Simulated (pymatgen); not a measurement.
# X-ray powder lines of EuAl₄

EuAl₄ is tetragonal, space group I4/mmm (No. 139). What is shown is a simulation from the crystal structure: Cu Kα₁ radiation (1.5406 Å), from 5° to 90°, kinematic theory, B factors of 0.9 to 1.4 Å². Only the 25 strongest lines are included.

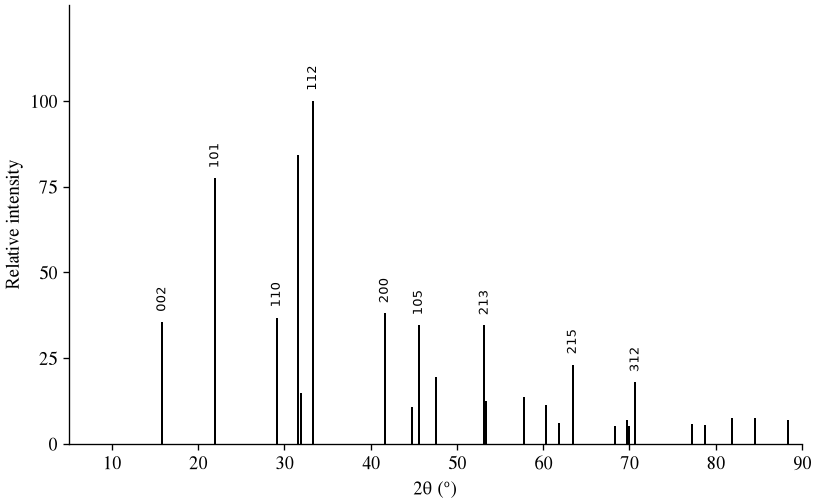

## Read from the plot

1. Which spacing of lattice planes gives the strongest line?
2. Where would the line at 45.57° stand with Mo Kα radiation (0.71073 Å)?
3. (200) stands at 41.62° and (002) at 15.82°. What are a and c of this tetragonal cell?

## Answers

1. d = λ / (2 sin θ) = 1.5406 / (2 × sin 16.645°) = 2.689 Å; the planes are (112).
2. The spacing stays at 1.989 Å, so sin θ = 0.71073 / (2 × 1.989) = 0.1787 and 2θ = 20.6°.
3. (200) gives a = d√(h² + k²) = 2.168 × 2.000 = 4.34 Å; (002) gives c = 2d = 2 × 5.596 = 11.19 Å.

Cost of the run (pymatgen, X-ray powder pattern, EuAl4): 1.4 s of wall time on 1 thread of Arm Neoverse V2, shared host.
